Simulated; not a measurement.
**AlN (F-43m): V_N, q = 0**

Aim: the structure, spin and electronic states of V_N in AlN (F-43m) with charge 0. The model is a cell of 54 host atoms with 1 N taken out.

Calculated with an electronic-structure code; plane-wave PAW DFT, r2SCAN; relaxation and single points of a defect supercell.

## 1. Set-up

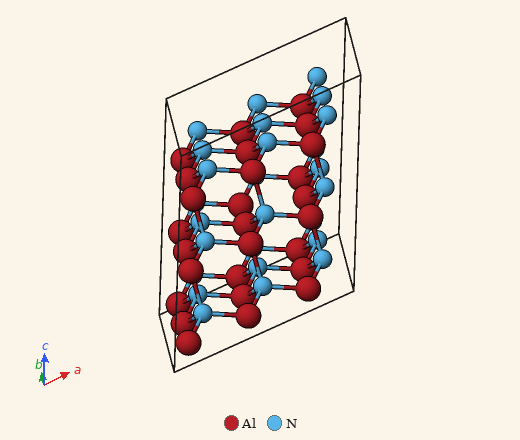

Start, viewed slightly off an axis; aluminium red, nitrogen blue.

The cell holds 53 atoms: 27 Al and 26 N. Its edges and angles: a = 9.270 Å, b = 9.270 Å, c = 9.270 Å, α = 60.0°, β = 60.0°, γ = 60.0°. It derives from AlN (space group F-43m). Nearest the centre at fractional (0.417, 0.417, 0.417): Al27 at 1.89 Å, Al44 at 1.89 Å, Al28 at 1.89 Å, Al32 at 1.89 Å, N16 at 3.09 Å, N26 at 3.09 Å, N45 at 3.09 Å, N12 at 3.09 Å.

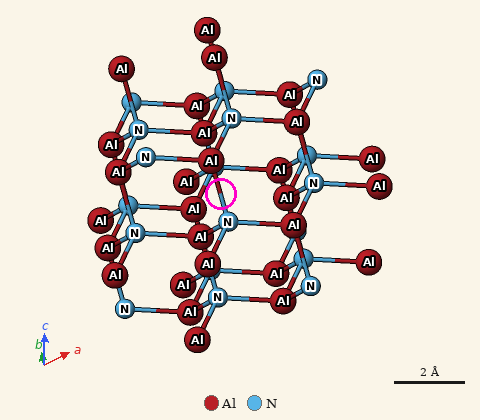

The atoms within 5 Å of the centre. A ring marks the centre wherever it is empty.

Coordinates:

```xyz
53
Lattice="0.0000 6.5546 6.5546 6.5546 0.0000 6.5546 6.5546 6.5546 0.0000" Properties=species:S:1:pos:R:3 pbc="T T T"
Al    0.0000    0.0000    0.0000
N     1.0924    1.0924    1.0924
Al    2.1849    2.1849    0.0000
N     3.2773    3.2773    1.0924
Al    4.3698    4.3698    0.0000
N     5.4622    5.4622    1.0924
Al    2.1849    0.0000    2.1849
N     3.2773    1.0924    3.2773
Al    4.3698    2.1849    2.1849
N     5.4622    3.2773    3.2773
Al    6.5546    4.3698    2.1849
N     7.6471    5.4622    3.2773
Al    4.3698    0.0000    4.3698
N     5.4622    1.0924    5.4622
Al    6.5546    2.1849    4.3698
N     7.6471    3.2773    5.4622
Al    8.7395    4.3698    4.3698
N     9.8320    5.4622    5.4622
Al    0.0000    2.1849    2.1849
N     1.0924    3.2773    3.2773
Al    2.1849    4.3698    2.1849
N     3.2773    5.4622    3.2773
Al    4.3698    6.5546    2.1849
N     5.4622    7.6471    3.2773
Al    2.1849    2.1849    4.3698
N     3.2773    3.2773    5.4622
Al    4.3698    4.3698    4.3698
Al    6.5546    6.5546    4.3698
N     7.6471    7.6471    5.4622
Al    4.3698    2.1849    6.5546
N     5.4622    3.2773    7.6471
Al    6.5546    4.3698    6.5546
N     7.6471    5.4622    7.6471
Al    8.7395    6.5546    6.5546
N     9.8320    7.6471    7.6471
Al    0.0000    4.3698    4.3698
N     1.0924    5.4622    5.4622
Al    2.1849    6.5546    4.3698
N     3.2773    7.6471    5.4622
Al    4.3698    8.7395    4.3698
N     5.4622    9.8320    5.4622
Al    2.1849    4.3698    6.5546
N     3.2773    5.4622    7.6471
Al    4.3698    6.5546    6.5546
N     5.4622    7.6471    7.6471
Al    6.5546    8.7395    6.5546
N     7.6471    9.8320    7.6471
Al    4.3698    4.3698    8.7395
N     5.4622    5.4622    9.8320
Al    6.5546    6.5546    8.7395
N     7.6471    7.6471    9.8320
Al    8.7395    8.7395    8.7395
N     9.8320    9.8320    9.8320
```

The host's dielectric constants go in as inputs: 4.64 for the electrons alone, 8.52 with the ions, computed on the host (DFPT, PBEsol, on the r2SCAN cell), and a cell off the functional's own equilibrium shifts the ionic part.

The cell's shortest repeat is 9.3 Å.

The run is spin-polarised, with the moment locked to 1 μB.

## 2. Relaxation, r2SCAN

Each atom starts 0.05 Å or so off its site in a random direction: a symmetric start keeps its symmetry, and would miss off-centre moves and Jahn–Teller distortions. Forces are taken at one point at (¼, ¼, ¼). The electron count is odd, so at least one spin is unpaired; this run locks the moment at 1 μB.

q0_M1.relax/input.yaml

```yaml
crystal:
  lattice:
    - [0.0, 2.18487925, 2.18487925]
    - [2.18487925, 0.0, 2.18487925]
    - [2.18487925, 2.18487925, 0.0]
  atoms:
    - { symbol: Al, position: [0.0, 0.0, 0.0] }
    - { symbol: "N", position: [0.25, 0.25, 0.25] }
  supercell: [3, 3, 3]
  defects: [{ vacancy: 27 }]
basis:
  ecutwfc: 500
  xc_grid: 2
hamiltonian:
  xc: r2scan
kpoints:
  mp_grid: { grid: [1, 1, 1], shift: [0.25, 0.25, 0.25] }
magnetization:
  spin_polarized: true
  initial_magnetization: 1
  spin_locking: { lock_magnetization: hard }
scf:
  occupations: { method: fixed }
  max_iter: 60
output:
  forces: true
  charged_corrections: { epsilon: 4.64, static_epsilon: 8.52 }
relax:
  f_tol: 0.02
  max_steps: 80
  random_displacement: { amplitude: 0.05, seed: 1736 }
checkpoint:
  write: "../q0_M1.relax.run"
  compress: false
  write_wavefunctions: true
  write_every: 100000
```

Launch:

```bash
> dft run input.yaml --threads 4 --pin off --max-ram 7536MiB --backend cpu --events-out ev --progress --plain --runs-dir out
```

Numbers of over 12 decimals in the logs are rounded to 6 here.

Log:

```text
[... repeated set-up lines and file paths are left out, and long positions are rounded to six places ...]
Warning: This run holds its total moment fixed (magnetization.spin_locking.lock_magnetization: hard) and mixes its density by anderson or broyden (scf.mixing.algorithm, typed or taken by auto). [...]
Engine: dft, aarch64-unknown-linux-gnu
Pseudopotentials: kind: paw
Pseudopotential: Al, paw, valence charge 3, recommended cutoff 500 eV (meta_gga), Al.paw
Pseudopotential: N, paw, valence charge 5, recommended cutoff 500 eV (meta_gga), N.paw
Functional definition: r2SCAN
  parameter k0 = 0.174
  parameter k1 = 0.065
  parameter a1 = 4.9479
  exchange = r2scan_x(k0 = k0, k1 = k1, a1 = a1)
  correlation = r2scan_c
Crystal: 53 atoms, lattice volume = 563.217 Å³
Basis set: ecut = 500 eV, 14331 PW (Γ), exchange–correlation on 144×144×144 points (8 copies of the dense FFT grid, shifted against one another)
Bands: 159, of which v1, the nominal top of the filled ones, is band 106 counted from 1 (105 counted from 0)
Symmetry: 1 space group operations
k-points: 1
Non-local potential: Al, projectors of the file, l = 0: 2, l = 1: 2, l = 2: 1
Non-local potential: N, projectors of the file, l = 0: 2, l = 1: 2, l = 2: 1
PAW form: soft (Blöchl's): semilocal exchange-correlation on the pseudo side does not see the compensation charge
PAW frozen core: Al, regenerated for the run's functional (the file was generated under x = pbe(κ = 0.804, μ = 0.219515), c = pbe(β = 0.066725))
PAW frozen core: N, regenerated for the run's functional (the file was generated under x = pbe(κ = 0.804, μ = 0.219515), c = pbe(β = 0.066725))
PAW one-centre angular grid: Al, 302 points (default); XC on 160 Gauss nodes
PAW one-centre angular grid: N, 302 points (default); XC on 160 Gauss nodes
Initial density: superposition of atomic densities (chi_scale 0.1, normalization cell, long waves kept (reshape's long-wave potential 0.18 eV rms))
Starting moments: Σ|m| = 1 μB on 53 of 53 sites
Initial wavefunctions: pseudopotential atomic-orbital guess
Functional: x = r2scan, c = r2scan; τ floored in thin density (d = 2e-4 eV/Å³)
SCF iter   1: F=—  HF=-24700.128839 eV  |F-HF|=—  |Δ(HF+E_count)|=         —  Δρ=6.70e-2 (↑6.62e-2 ↓6.70e-2)  dr2=1.25e2  dr2_τ=3.80e0  dr2_m=3.14e-2  M=1.000 μB ∫|m|=1.002 μB  β_m=1.20  ethr=3.10e-3  ⟨swp⟩=4.0  Hψ=1040  notcnv=0  defer=100
preconditioner: auto → Resta (q_TF=auto, 2.316 Å⁻¹)  ε∞=3.3  [insulator: Δε(μ)=0.318 eV  Ē_g=15.076 eV  n_scr=112 (ndim 8)  ℏωp=22.7 eV  f_vac=0.000  ε∞_Penn≈3.3]
spin=Collinear: Resta preconditioning applied to the charge; magnetization (m = ρ↑ − ρ↓) channel mixes plain (no charge-response kernel on spin).
SCF iter   2: F=—  HF=-24676.213918 eV  |F-HF|=—  |Δ(HF+E_count)|=    2.39e1  Δρ=3.43e-2 (↑3.43e-2 ↓3.41e-2)  dr2=3.31e1  dr2_τ=3.13e-1  dr2_m=4.55e-3  M=1.000 μB ∫|m|=1.108 μB  β_m=1.20  ethr=3.10e-3  ⟨swp⟩=3.0  Hψ=561  notcnv=0  defer=102  κ⁻¹=1.0e0(r=1)
SCF iter   3: F=—  HF=-24672.434974 eV  |F-HF|=—  |Δ(HF+E_count)|=    3.78e0  Δρ=1.75e-2 (↑1.75e-2 ↓1.75e-2)  dr2=4.40e0  dr2_τ=4.66e-2  dr2_m=5.73e-4  M=1.000 μB ∫|m|=1.216 μB  β_m=1.20  ethr=3.10e-3  ⟨swp⟩=3.0  Hψ=558  notcnv=0  defer=102  κ⁻¹=6.3e-2(r=2)
SCF iter   4: F=—  HF=-24672.945636 eV  |F-HF|=—  |Δ(HF+E_count)|=   5.11e-1  Δρ=1.16e-2 (↑1.16e-2 ↓1.16e-2)  dr2=1.58e0  dr2_τ=2.31e-2  dr2_m=8.17e-5  M=1.000 μB ∫|m|=1.211 μB  β_m=1.20  ethr=2.09e-3  ⟨swp⟩=2.0  Hψ=282  notcnv=0  defer=103  κ⁻¹=6.0e-3(r=3)
SCF iter   5: F=—  HF=-24673.129719 eV  |F-HF|=—  |Δ(HF+E_count)|=   1.84e-1  Δρ=1.33e-3 (↑1.30e-3 ↓1.33e-3)  dr2=2.48e-2  dr2_τ=6.17e-4  dr2_m=2.50e-4  M=1.000 μB ∫|m|=1.175 μB  β_m=1.20  ethr=7.47e-4  ⟨swp⟩=2.0  Hψ=229  notcnv=0  defer=103  κ⁻¹=6.2e-5(r=4)
SCF iter   6: F=—  HF=-24673.135937 eV  |F-HF|=—  |Δ(HF+E_count)|=   6.22e-3  Δρ=7.37e-4 (↑7.25e-4 ↓7.37e-4)  dr2=8.18e-3  dr2_τ=1.24e-4  dr2_m=6.24e-5  M=1.000 μB ∫|m|=1.164 μB  β_m=1.20  ethr=1.18e-5  ⟨swp⟩=3.0  Hψ=468  notcnv=0  defer=103  κ⁻¹=2.2e-5(r=5)
SCF iter   7: F=—  HF=-24673.137583 eV  |F-HF|=—  |Δ(HF+E_count)|=   1.65e-3  Δρ=3.24e-4 (↑3.24e-4 ↓3.18e-4)  dr2=1.85e-3  dr2_τ=1.59e-5  dr2_m=1.25e-5  M=1.000 μB ∫|m|=1.158 μB  β_m=1.20  ethr=3.88e-6  ⟨swp⟩=2.5  Hψ=435  notcnv=0  defer=103  κ⁻¹=1.1e-5(r=6)
SCF iter   8: F=—  HF=-24673.138074 eV  |F-HF|=—  |Δ(HF+E_count)|=   4.91e-4  Δρ=1.54e-4 (↑1.41e-4 ↓1.54e-4)  dr2=5.02e-4  dr2_τ=2.58e-6  dr2_m=5.05e-6  M=1.000 μB ∫|m|=1.156 μB  β_m=1.20  ethr=8.77e-7  ⟨swp⟩=2.0  Hψ=385  notcnv=0  defer=103  κ⁻¹=3.2e-6(r=7)
SCF iter   9: F=—  HF=-24673.138272 eV  |F-HF|=—  |Δ(HF+E_count)|=   1.98e-4  Δρ=6.25e-5 (↑5.77e-5 ↓6.25e-5)  dr2=7.27e-5  dr2_τ=1.24e-6  dr2_m=2.51e-6  M=1.000 μB ∫|m|=1.157 μB  β_m=1.20  ethr=2.38e-7  ⟨swp⟩=2.0  Hψ=385  notcnv=0  defer=103  κ⁻¹=7.5e-7(r=8)
SCF iter  10: F=—  HF=-24673.138324 eV  |F-HF|=—  |Δ(HF+E_count)|=   5.18e-5  Δρ=3.97e-5 (↑3.97e-5 ↓2.76e-5)  dr2=2.51e-5  dr2_τ=1.99e-7  dr2_m=1.38e-6  M=1.000 μB ∫|m|=1.158 μB  β_m=1.20  ethr=3.44e-8  ⟨swp⟩=3.0  Hψ=410  notcnv=0  defer=103  κ⁻¹=4.0e-7(r=8)
SCF iter  11: F=—  HF=-24673.138339 eV  |F-HF|=—  |Δ(HF+E_count)|=   1.45e-5  Δρ=3.13e-5 (↑3.13e-5 ↓2.10e-5)  dr2=1.94e-5  dr2_τ=1.11e-7  dr2_m=4.90e-7  M=1.000 μB ∫|m|=1.158 μB  β_m=1.20  ethr=4.74e-9  ⟨swp⟩=4.0  Hψ=907  notcnv=0  κ⁻¹=8.8e-7(r=8)
SCF iter  12: F=—  HF=-24673.138343 eV  |F-HF|=—  |Δ(HF+E_count)|=   4.26e-6  Δρ=2.04e-5 (↑2.04e-5 ↓1.63e-5)  dr2=1.05e-5  dr2_τ=3.96e-8  dr2_m=9.98e-8  M=1.000 μB ∫|m|=1.158 μB  β_m=1.20  ethr=9.21e-9  ⟨swp⟩=3.0  Hψ=385  notcnv=0  defer=103  κ⁻¹=4.7e-7(r=8)
SCF iter  13: F=—  HF=-24673.138344 eV  |F-HF|=—  |Δ(HF+E_count)|=   6.01e-7  Δρ=6.85e-6 (↑6.85e-6 ↓6.85e-6)  dr2=7.47e-7  dr2_τ=8.94e-9  dr2_m=9.21e-8  M=1.000 μB ∫|m|=1.159 μB  β_m=1.20  ethr=4.74e-9  ⟨swp⟩=4.0  Hψ=752  notcnv=0  κ⁻¹=2.3e-5(r=8)
SCF iter  14: F=—  HF=-24673.138344 eV  |F-HF|=—  |Δ(HF+E_count)|=   8.17e-7  Δρ=5.08e-6 (↑5.08e-6 ↓3.71e-6)  dr2=4.19e-7  dr2_τ=3.07e-9  dr2_m=2.70e-8  M=1.000 μB ∫|m|=1.158 μB  β_m=1.20  ethr=3.54e-10  ⟨swp⟩=3.5  Hψ=697  notcnv=0  κ⁻¹=2.5e-5(r=8)
SCF iter  15: F=-24673.138345 eV  HF=-24673.138345 eV  |F-HF|=1.98e-8  |Δ(HF+E_count)|=   1.88e-7  Δρ=2.60e-6 (↑2.60e-6 ↓2.52e-6)  dr2=9.70e-8  dr2_τ=1.61e-9  dr2_m=4.63e-9  M=1.000 μB ∫|m|=1.158 μB  ethr=1.99e-10  ⟨swp⟩=3.0  Hψ=696  notcnv=0
SCF 1 converged in 15 iterations: F = -24673.138345 eV  dr2 = 9.70e-8
  greatest PAW one-centre occupation: 0.801 electrons in one spin orbital (limit 2), on the N atom at site 21 (counted from 0), in its partial waves of l = 0
[...]
relax step   6: F+E_penalty+E_count = -24674.74851955 eV  Δ(F+E_penalty+E_count) = -2.128e-3 eV  max|allowed force component| = 3.038e-2 eV/Å  Δτ_max = 0.0080 Å  (9 SCF iters, accepted)
SCF iter   1: F=—  HF=-24674.749442 eV  |F-HF|=—  |Δ(HF+E_count)|=         —  Δρ=2.22e-4 (↑2.22e-4 ↓1.26e-4)  dr2=7.22e-4  dr2_τ=3.32e-4  dr2_m=5.05e-5  M=1.000 μB ∫|m|=1.194 μB  β_m=1.20  ethr=2.63e-6  ⟨swp⟩=5.0  Hψ=635  notcnv=0  defer=103
SCF iter   2: F=—  HF=-24674.749651 eV  |F-HF|=—  |Δ(HF+E_count)|=   2.09e-4  Δρ=1.66e-4 (↑1.66e-4 ↓1.09e-4)  dr2=7.16e-4  dr2_τ=9.35e-7  dr2_m=8.37e-6  M=1.000 μB ∫|m|=1.194 μB  β_m=1.20  ethr=3.42e-7  ⟨swp⟩=2.0  Hψ=497  notcnv=0  defer=102  κ⁻¹=1.0e0(r=1)
SCF iter   3: F=—  HF=-24674.749589 eV  |F-HF|=—  |Δ(HF+E_count)|=   6.19e-5  Δρ=1.19e-4 (↑1.19e-4 ↓1.00e-4)  dr2=4.82e-4  dr2_τ=5.73e-7  dr2_m=8.99e-7  M=1.000 μB ∫|m|=1.194 μB  β_m=1.20  ethr=3.39e-7  ⟨swp⟩=2.0  Hψ=381  notcnv=0  defer=97  κ⁻¹=7.9e-2(r=2)
SCF iter   4: F=—  HF=-24674.749495 eV  |F-HF|=—  |Δ(HF+E_count)|=   9.42e-5  Δρ=4.85e-5 (↑4.51e-5 ↓4.85e-5)  dr2=2.92e-5  dr2_τ=2.57e-7  dr2_m=6.02e-6  M=1.000 μB ∫|m|=1.195 μB  β_m=1.20  ethr=2.28e-7  ⟨swp⟩=2.0  Hψ=384  notcnv=0  defer=99  κ⁻¹=7.8e-3(r=3)
SCF iter   5: F=—  HF=-24674.749322 eV  |F-HF|=—  |Δ(HF+E_count)|=   1.72e-4  Δρ=2.02e-5 (↑1.88e-5 ↓2.02e-5)  dr2=1.13e-5  dr2_τ=4.58e-8  dr2_m=1.35e-7  M=1.000 μB ∫|m|=1.194 μB  β_m=1.20  ethr=1.38e-8  ⟨swp⟩=3.0  Hψ=478  notcnv=0  defer=98  κ⁻¹=1.4e-3(r=4)
SCF iter   6: F=—  HF=-24674.749323 eV  |F-HF|=—  |Δ(HF+E_count)|=   1.09e-6  Δρ=6.74e-6 (↑6.74e-6 ↓6.74e-6)  dr2=7.78e-7  dr2_τ=7.81e-9  dr2_m=2.64e-8  M=1.000 μB ∫|m|=1.194 μB  β_m=1.20  ethr=5.37e-9  ⟨swp⟩=2.0  Hψ=381  notcnv=0  defer=99  κ⁻¹=2.5e-4(r=5)
SCF iter   7: F=—  HF=-24674.749323 eV  |F-HF|=—  |Δ(HF+E_count)|=   2.69e-7  Δρ=4.04e-6 (↑4.04e-6 ↓3.65e-6)  dr2=2.37e-7  dr2_τ=1.83e-9  dr2_m=3.33e-9  M=1.000 μB ∫|m|=1.194 μB  β_m=1.20  ethr=3.69e-10  ⟨swp⟩=2.0  Hψ=381  notcnv=0  defer=99  κ⁻¹=1.9e-4(r=6)
SCF iter   8: F=—  HF=-24674.749324 eV  |F-HF|=—  |Δ(HF+E_count)|=   1.18e-7  Δρ=1.68e-6 (↑1.68e-6 ↓1.63e-6)  dr2=5.33e-8  dr2_τ=3.50e-10  dr2_m=1.17e-9  M=1.000 μB ∫|m|=1.194 μB  β_m=1.20  ethr=4.74e-11  ⟨swp⟩=4.0  Hψ=748  notcnv=0  κ⁻¹=2.1e-5(r=7)
SCF iter   9: F=-24674.749324 eV  HF=-24674.749324 eV  |F-HF|=2.15e-9  |Δ(HF+E_count)|=   3.01e-8  Δρ=5.84e-7 (↑5.84e-7 ↓5.61e-7)  dr2=7.38e-9  dr2_τ=5.10e-11  dr2_m=1.58e-10  M=1.000 μB ∫|m|=1.194 μB  ethr=2.53e-11  ⟨swp⟩=3.0  Hψ=696  notcnv=0
SCF 7 converged in 9 iterations: F = -24674.749324 eV  dr2 = 7.38e-9
relax step   7: F+E_penalty+E_count = -24674.74932362 eV  Δ(F+E_penalty+E_count) = -8.041e-4 eV  max|allowed force component| = 1.504e-2 eV/Å  Δτ_max = 0.0056 Å  (9 SCF iters, accepted)
NSCF: frozen V_eff on 1 k-points
the band table was solved once a step of the walk had ended and its energy, with any forces and stress, was formed, with the checks that follow a solve (1903 applications of the Hamiltonian). They found nothing against the state; [...]
iter 1 solved again at ethr=3.49e-12 eV; its pass at ethr=3.10e-3 eV (dr2=7.37e-9 eV) is discarded
SCF iter   1: F=—  HF=-24674.749324 eV  |F-HF|=—  |Δ(HF+E_count)|=         —  Δρ=5.84e-7 (↑5.84e-7 ↓5.61e-7)  dr2=7.36e-9  dr2_τ=5.09e-11  dr2_m=1.58e-10  M=1.000 μB ∫|m|=1.194 μB  β_m=1.20  ethr=3.49e-12  ⟨swp⟩=1.0  Hψ=884  notcnv=0
SCF iter   2: F=-24674.749324 eV  HF=-24674.749324 eV  |F-HF|=5.71e-10  |Δ(HF+E_count)|=   2.88e-9  Δρ=4.35e-7 (↑4.35e-7 ↓4.07e-7)  dr2=4.95e-9  dr2_τ=2.18e-11  dr2_m=2.25e-11  M=1.000 μB ∫|m|=1.194 μB  ethr=3.49e-12  ⟨swp⟩=3.0  Hψ=539  notcnv=0
SCF 8 converged in 2 iterations: F = -24674.749324 eV  dr2 = 4.95e-9
NSCF: frozen V_eff on 1 k-points
the band table was solved once a step of the walk had ended and its energy, with any forces and stress, was formed, with the checks that follow a solve (1272 applications of the Hamiltonian). They found nothing against the state; [...]
SCF converged after 2 iterations
Stability not checked: this state was not tested for a lower state beside it, because the mixer in use, unlike msr1, does not test its closes by its own steps (another_mixer; see scf.mixing.algorithm and scf.lower_state_search)
Magnetization: 1.0000 μB (106.0000 up, 105.0000 down)
Absolute magnetization: 1.2027 μB (∫|ρ↑−ρ↓|, with the PAW one-centre terms)
Spin contamination: 0.0181 ħ² per cell (⟨S²⟩ above its minimum at these occupations)
Per-site moments (μB) at R_I (Å): [(0.000614919, 0.778783), (0.000377465, 0.778730), (0.00117585, 0.778006), [... 50 left out ...]
Free energy (F): -24674.749324 eV
Harris-Foulkes:  -24674.749324 eV  (|F-HF|=5.71e-10)
Internal energy: -24674.749324 eV  (E = F + TS)
E sigma→0 (E₀):  -24674.749324 eV
Fermi energy:    10.074642 (↑ 10.074642, ↓ 6.920232) eV
--- Per-component energies (eV) ---
  E_band       = 295.971857
  E_kinetic    = 4201.220231
  E_local      = -6049.800605  (includes V_loc(G=0)·N_el)
  E_nonlocal   = 1419.587018
  E_hartree    = 2149.699458
  E_xc         = -2605.157584
  E_vxc        = -3126.586658  (∫ρ·V_xc dr)
  E_paw        = -16137.398281  (= ΣΔE_a)
  E_vpaw       = -615.242554  (= ΣTr[D̂ρ^β])
  E_aug_tail   = 0.000430  (compensation charges beyond the density's cutoff)
  E_vtau       = 167.395066  (kinetic-family band-sum trace: ∫τ·v_τ [+ j·A + Jᵃ·Aᵃ] dr)
  E_ewald      = -7650.508393
  E_core_change = -2.391597  (= ΣΔE_core)
  E_smearing   = -0.000000  (= −TS)
  E_closure    = -0.000000  (closes the sum)
  Σ components = -24674.749324   (vs F -24674.749324, Δ=0.00e0)
--- Forces (eV/Å), atoms counted from 1 ---
  atom   1  Al    -0.00610327     0.00325678    -0.00103720
  atom   2  N      0.00535052     0.00001265     0.00477340
  [... 13 atoms left out ...]
  atom  16  N      0.00235634    -0.01324202     0.00624427
  [... 7 atoms left out ...]
  atom  24  N     -0.00637297     0.00684343    -0.00266858
  [... 1 atom left out ...]
  atom  26  N     -0.00233237     0.01051761     0.00510668
  atom  27  Al     0.00665850    -0.00133871    -0.00287065
  atom  28  Al     0.01578800    -0.01263794     0.00724318
  atom  29  N      0.00272306     0.01034074     0.00341371
  [... 1 atom left out ...]
  atom  31  N     -0.00233144    -0.00181481    -0.00068990
  atom  32  Al     0.01365939     0.00135616    -0.00350260
  atom  33  N      0.00876131    -0.00252230     0.00698219
  [... 10 atoms left out ...]
  atom  44  Al    -0.00489169     0.01018800     0.00945421
  [... 9 atoms left out ...]
  max |Σ_I F_I| component: 7.14e-2 eV/Å
--- Band table (eV) ---
  k-point 0 ↑: bands = ["-9.0023", "-8.2768", "-7.9127", "-7.8794", [... 151 left out ...] "17.7155", "18.1043", "18.1979", "18.2103"]
  k-point 0 ↓: bands = ["-8.9849", "-8.2582", "-7.8881", "-7.8612", [... 151 left out ...] "17.7597", "18.2038", "18.2296", "18.2513"]
--- Relaxed structure (7 steps of the walk, 7 accepted, 0 SCFs on fresh bases) ---
  F+E_penalty+E_count = -24674.74932362 eV   max|allowed force component| = 1.504e-2 eV/Å
  atoms:
    - { symbol: Al, position: [-0.000454, 0.000493, -0.000303] }
    - { symbol: N, position: [0.083146, 0.084044, 0.083365] }
    [... 13 atoms left out ...]
    - { symbol: N, position: [0.081534, 0.751217, 0.415915] }
    [... 7 atoms left out ...]
    - { symbol: N, position: [0.415995, 0.089587, 0.746723] }
    [... 1 atom left out ...]
    - { symbol: N, position: [0.416428, 0.419081, 0.078408] }
    - { symbol: Al, position: [0.344197, 0.327037, 0.326343] }
    - { symbol: Al, position: [0.330535, 0.344588, 0.665513] }
    - { symbol: N, position: [0.419065, 0.417151, 0.752733] }
    [... 1 atom left out ...]
    - { symbol: N, position: [0.416030, 0.747369, 0.088903] }
    - { symbol: Al, position: [0.330550, 0.666034, 0.344029] }
    - { symbol: N, position: [0.419121, 0.753444, 0.416382] }
    [... 10 atoms left out ...]
    - { symbol: Al, position: [0.662616, 0.330394, 0.329756] }
    [... 9 atoms left out ...]
```

The job ended after 2.5 min (4 threads of Arm Neoverse V1, shared host; peak memory 1.8 GiB; 9.9 min of CPU time).

(Part 1 of 2 ends here.)

[Logs are printed without paths, hosts, clocks, repeated set-up lines and the standing remarks that a program may print on its own settings, such as how far it seeks lower states.]

[Hosts, paths, dates, database ids (printed as entryN), source tags and the programs' standing remarks are cut or masked in the printed files.]

[A defect's name tells the site on which it was built; relaxed atoms can leave that site.]

[For some hosts the program warned that the k-mesh of the response run may be too coarse for force constants and the static dielectric constant; such warnings are not shown here.]
